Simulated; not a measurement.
# Single-point calculation of Li$_{3}$Al$_{2}$

The run: single-point calculation of Li$_{3}$Al$_{2}$ (R-3m, 5 atoms in the cell). Method and program: DFT r2SCAN, scalar-relativistic, plane waves, PAW, no spin polarisation.

The structure derives from a Materials Project entry. Figures and captions count atoms from 1; the log counts them from 0 in places.

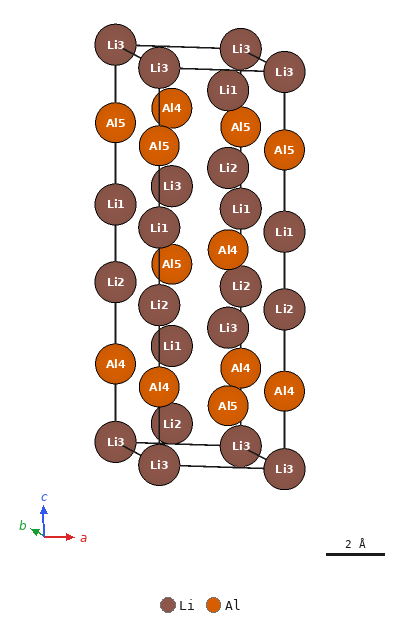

Figure 1. The structure as given in the input (spheres-only view of the cell 3 times as large as that of the calculation, set on its symmetry axes, seen slightly off an axis; atoms are numbered from 1 in the order of the input).

### Input
```yaml
crystal:
  lattice:
    - [-2.216947064, 3.8398649525, 0.0]
    - [-4.433894128, 0.0, 0.0]
    - [-2.216947064, 1.2799549842, 4.7063649784]
  atoms:
    - { symbol: Li, position: [0.40221025, 0.40221025, 0.79336925] }
    - { symbol: Li, position: [0.59778975, 0.59778975, 0.20663075] }
    - { symbol: Li, position: [0.0, 0.0, 0.0] }
    - { symbol: Al, position: [0.80364817, 0.80364817, 0.58905549] }
    - { symbol: Al, position: [0.19635183, 0.19635183, 0.41094451] }
basis:
  ecutwfc: 500
  fft_grid_basis: typed
kpoints:
  mp_grid: { grid: [9, 9, 10] }
hamiltonian:
  xc: r2scan
  pseudopotentials: { kind: paw }
scf:
  occupations: { method: gaussian, width: 0.05 }
output:
  forces: true
  stress: true
  eigenvalues: true
  bader: true
  write_density: true
  volumetric_format: npy
```

Hardware: 2 threads of Arm Neoverse V1, 112 GiB of memory available, shared host.

Launch command:
```bash
dft run input.yaml --threads 2 --pin off --max-ram 4096MiB --backend cpu --events-out ev --progress --plain --runs-dir out
```

### Output
```
Warning: crystal.symmetry: narrowed to the stabiliser of the k-point mesh — unitary ops 12 → 4; excluded 8 operations that carry a point of the 9×9×10 mesh (shift [0, 0, 0]) off the mesh (the run samples exactly the mesh kpoints.mp_grid names, as under crystal.symmetry.detect: false, and its converged state has the mesh's symmetry, not the crystal's; ε∞, the Born charges and the force constants of a linear response (`dielectric:` by the response, `phonons.method: dfpt`) are averaged over those of the crystal's operations that the state keeps within a tolerance, where `mesh_tensors`, `unaveraged_element` or `gamma_mean_max_change_ev_ang2` stands beside them; a row that `dielectric.field_direction` solves alone is averaged likewise, with nothing beside; a Γ-centred mesh of equal divisions is mapped onto itself by every operation and keeps the whole group, as does a half-shifted one under kpoints.further_shifts: images)
Engine: dft, aarch64-unknown-linux-gnu
Pseudopotentials: kind: paw
Pseudopotential: Li, paw, valence charge 3, recommended cutoff 500 eV (meta_gga), Li.paw
Pseudopotential: Al, paw, valence charge 3, recommended cutoff 500 eV (meta_gga), Al.paw
Functional definition: r2SCAN
  parameter k0 = 0.174
  parameter k1 = 0.065
  parameter a1 = 4.9479
  exchange = r2scan_x(k0 = k0, k1 = k1, a1 = a1)
  correlation = r2scan_c
Crystal: 5 atoms, lattice volume = 80.128 Å³
Basis set: ecut = 500 eV, 1991 PW (Γ), exchange–correlation on 144×144×160 points (64 copies of the dense FFT grid, shifted against one another)
Bands: 13, of which v1, the nominal top of the filled ones, is band 8 counted from 1 (7 counted from 0)
Symmetry: 4 space group operations
k-points: 230 of 810
Non-local potential: Li, projectors of the file, l = 0: 3, l = 1: 2, l = 2: 1
Non-local potential: Al, projectors of the file, l = 0: 2, l = 1: 2, l = 2: 1
PAW form: soft (Blöchl's): semilocal exchange-correlation on the pseudo side does not see the compensation charge
PAW frozen core: Al, regenerated for the run's functional (the file was generated under x = pbe(κ = 0.804, μ = 0.2195149727645171), c = pbe(β = 0.06672455060314922))
PAW one-centre angular grid: Li, 302 points (default); XC on 327 of its mesh's 2665 points in the sphere
PAW one-centre angular grid: Al, 302 points (default); XC on 160 Gauss nodes
Initial density: superposition of atomic densities (neutral atoms: chi_scale 0, normalization atom), corrected by the library's trained network
Initial wavefunctions: pseudopotential atomic-orbital guess
Functional: x = r2scan, c = r2scan; τ floored in thin density (d = 2e-4 eV/Å³)
SCF iter   1: F=—  HF=-1697.151369 eV  |F-HF|=—  |Δ(HF+E_count)|=         —  Δρ=2.87e-3  dr2=4.87e-3  dr2_τ=9.90e-3  ethr=1.77e-3  ⟨swp⟩=6.0  Hψ=19805  notcnv=0
preconditioner: auto → Kerker (q_TF=auto, 2.064 Å⁻¹)  [metal: Δε(μ)=0.021 eV  Ē_g=6.957 eV  σ=0.050 eV  W_gap=0.23  n_scr=14 (ndim 8)  ℏωp=12.4 eV  f_vac=0.000  D(μ)=0.79/eV (n_scr^D=2)]
SCF iter   2: F=—  HF=-1697.192493 eV  |F-HF|=—  |Δ(HF+E_count)|=   4.11e-2  Δρ=1.88e-3  dr2=2.87e-3  dr2_τ=2.36e-5  ethr=3.25e-5  ⟨swp⟩=2.0  Hψ=7543  notcnv=0  defer=277
SCF iter   3: F=—  HF=-1697.194080 eV  |F-HF|=—  |Δ(HF+E_count)|=   1.59e-3  Δρ=4.49e-4  dr2=3.07e-4  dr2_τ=4.45e-6  ethr=1.92e-5  ⟨swp⟩=2.0  Hψ=4707  notcnv=0  defer=277
SCF iter   4: F=—  HF=-1697.194141 eV  |F-HF|=—  |Δ(HF+E_count)|=   6.05e-5  Δρ=1.16e-4  dr2=2.12e-5  dr2_τ=1.39e-7  ethr=2.05e-6  ⟨swp⟩=2.5  Hψ=4422  notcnv=0  defer=277
SCF iter   5: F=—  HF=-1697.194154 eV  |F-HF|=—  |Δ(HF+E_count)|=   1.31e-5  Δρ=3.46e-5  dr2=1.99e-6  dr2_τ=9.89e-9  ethr=1.42e-7  ⟨swp⟩=2.0  Hψ=3737  notcnv=0  defer=277
SCF iter   6: F=-1697.194155 eV  HF=-1697.194155 eV  |F-HF|=3.53e-8  |Δ(HF+E_count)|=   1.20e-6  Δρ=6.64e-6  dr2=5.56e-8  dr2_τ=6.00e-10  ethr=6.67e-10  ⟨swp⟩=7.3  Hψ=16128  notcnv=0
SCF 1 converged in 6 iterations: F = -1697.194155 eV  dr2 = 5.56e-8
  greatest PAW one-centre occupation: 0.999 electrons in one spin orbital (limit 2), on the Li atom at site 2 (counted from 0), in its partial waves of l = 0
SCF converged after 6 iterations
Free energy (F): -1697.194155 eV
Harris-Foulkes:  -1697.194155 eV  (|F-HF|=3.53e-8)
Internal energy: -1697.193170 eV  (E = F + TS)
E sigma→0 (E₀):  -1697.193663 eV
Entropy (-TS):   -0.000985 eV (-0.197 meV/atom)
Fermi energy:    4.279298 eV
--- Per-component energies (eV) ---
  E_band       = -253.773679
  E_kinetic    = 110.197252
  E_local      = -353.098680  (includes V_loc(G=0)·N_el)
  E_nonlocal   = -79.641414
  E_hartree    = 111.503379
  E_xc         = -102.997333
  E_vxc        = -104.068776  (∫ρ·V_xc dr)
  E_paw        = -1012.093413  (= ΣΔE_a)
  E_vpaw       = -54.948838  (= ΣTr[D̂ρ^β])
  E_aug_tail   = -0.000300  (compensation charges beyond the density's cutoff)
  E_vtau       = 4.781797  (kinetic-family band-sum trace: ∫τ·v_τ [+ j·A + Jᵃ·Aᵃ] dr)
  E_ewald      = -370.942445
  E_core_change = -0.120216  (= ΣΔE_core)
  E_smearing   = -0.000985  (= −TS)
  E_closure    = 0.000000  (closes the sum)
  Σ components = -1697.194155   (vs F -1697.194155, Δ=0.00e0)
--- Forces (eV/Å), atoms counted from 1 ---
  atom   1  Li    -0.00096282     0.00055589    -0.05144223
  atom   2  Li     0.00096282    -0.00055589     0.05144223
  atom   3  Li     0.00000000     0.00000000    -0.00000000
  atom   4  Al     0.00053017    -0.00030609     0.00821147
  atom   5  Al    -0.00053017     0.00030609    -0.00821147
  max |Σ_I F_I| component: 1.73e-18 eV/Å
--- Stress (GPa, compression-positive) ---
        0.403572       0.011979       0.010831
        0.011979       0.417404      -0.006254
        0.010831      -0.006254       0.357933
  P = ⅓ Tr σ = 0.3930 GPa (3.930 kbar)
--- Band table (eV; the first three rows and the last of 230) ---
  k-point 0: bands = ["-43.6262", "-43.4609", "-43.4485", "-4.1715", "2.4636", "3.3998", "4.7364", "4.7366", "6.1232", "6.1234", "6.6757", "8.6493", "8.6499"]
  k-point 1: bands = ["-43.6262", "-43.4607", "-43.4488", "-4.1382", "1.8008", "4.1828", "4.6930", "4.6932", "6.1300", "6.1302", "6.7067", "8.2464", "8.2470"]
  k-point 2: bands = ["-43.6261", "-43.4601", "-43.4494", "-4.0453", "0.9608", "4.6060", "4.6063", "5.3684", "6.0372", "6.0374", "6.8039", "8.1974", "8.1980"]
  k-point 229: bands = ["-43.6234", "-43.4616", "-43.4503", "-2.1174", "-1.1098", "2.4474", "2.4639", "4.3596", "5.6963", "6.1974", "6.8232", "8.1925", "11.5850"]
--- Bader charges: 5 sites ---
  site symbol  charge [e]  shift [e]
     0     Li      0.8366     0.0004
     1     Li      0.8366     0.0004
     2     Li      0.8430     0.0003
     3     Al     -1.2581     0.0005
     4     Al     -1.2580     0.0005
  estimated error of the sums over rays = 4.0e-4 e
```

### Summary

| quantity | value |
| --- | --- |
| outcome | converged |
| space group (tolerance 0.01 Å) | R-3m (166) |
| electrons treated | 15 |
| free energy | −1697.1942 eV |
| Fermi energy | 4.279 eV |
| gap on the k-point mesh | none (metallic) |
| pressure | 0.39 GPa |
| largest force (length of the vector) | 0.051 eV/Å |
| wall time | 47 s (CPU time 93 s) |
| peak memory | 0.75 GiB |

### Remarks

The program warns: the k-point mesh lowers the symmetry that the run can use.
